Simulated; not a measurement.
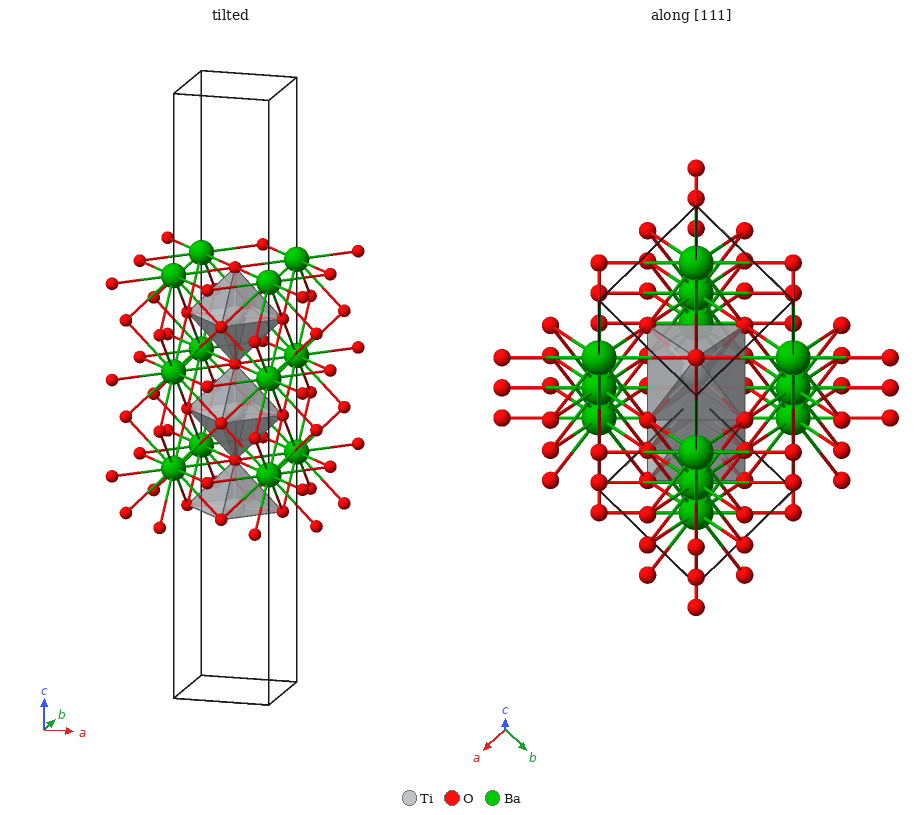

The image is a polyhedral drawing of a crystal, viewed slightly off an axis and along [111]. The edges of the simulation cell are marked. Some atoms of the next cells are drawn as well.

What is this?

- Its composition is BaTiO$_{3}$.
- In the cell are 3 Ba, 3 Ti, 9 O, which makes 3 formula units.
- Ba takes three kinds of site: 1a with twelve O in a cuboctahedral arrangement; 1a with twelve O in a cuboctahedral arrangement; 1a with eight O. Ti takes three kinds of site: 1b with five O in a square pyramidal arrangement; 1b with six O in an octahedral arrangement; 1b with six O in an octahedral arrangement.
- With all contacts inside bonding distance counted, the coordination numbers are O 4 to 6 (mean 5.4).
- The bonds build BaTiO3 layers parallel to (001).

It goes back to a structure as deposited in the Crystallography Open Database, from which a slab was cut. Earlier steps of the study, as a rule a relaxation of our own, may have changed the cell and positions, so they can lie some per cent off the listed ones. It was set up as input for a calculation with the program.

Time and hardware: the PBEsol single point behind this (15 atoms in its input) lasted 0.02 s of wall time on 2 threads of Arm Neoverse V2. Command: `dft run input.yaml --threads 2 --pin off --max-ram 5120MiB --backend cpu --events-out ev --progress --plain --runs-dir out`. The host was shared with other jobs. The program was a development build.
